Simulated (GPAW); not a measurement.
# Momentum dependence of losses in LiO₂

LiO₂ (space group Fm3̄m, No. 225), a = 4.689 Å. GPAW computed the loss function with PBE in the random-phase approximation, with local fields, on 24 × 24 × 24 k-points and with Lorentzian lines of 0.10 eV full width. Each curve belongs to one momentum that the fast electron hands over, and is widened by a Gaussian of 0.8 eV, much as a spectrometer would do.

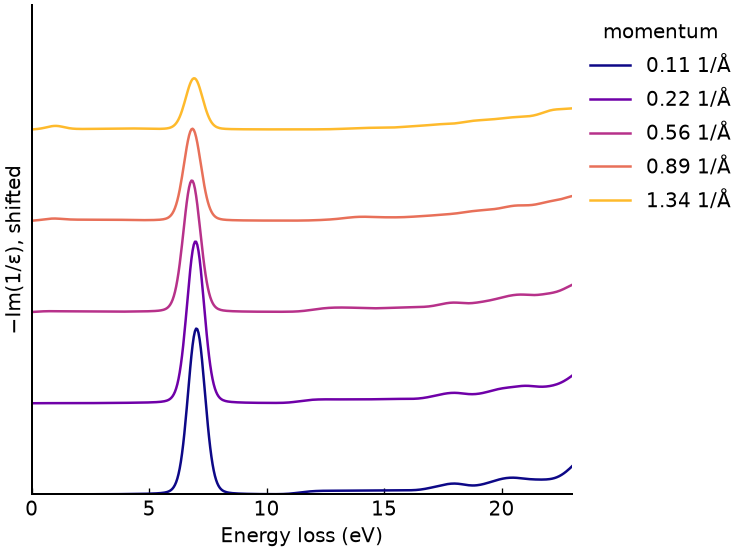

```
momentum (1/Å)  highest point (eV)  its height
          0.11                 7.0        5.91
          0.22                 7.0        5.76
          0.56                 6.8        4.68
          0.89                 6.9        3.28
          1.34                 6.9        1.83
```

The highest point hardly moves, staying within 0.2 eV, while its height goes from 5.91 to 1.83. The momentum points along a cube edge.

Wall times in the study that this comes from, which may hold more runs than are used here (GPAW, PBE, LiO2, 3 atoms, cutoff 500 eV), all on 1 thread of Arm Neoverse V2, shared host:

| run | k-mesh | local-field cutoff | wall time |
| --- | --- | --- | --- |
| SCF | 8×8×8 | – | 5.2 s |
| states at fixed density | 24×24×24 | – | 2.1 min |
| loss spectrum | 24×24×24 | 50 eV | 3.2 min |

Each time is that of one step. Some steps read the files of earlier runs, which need not all be listed here.
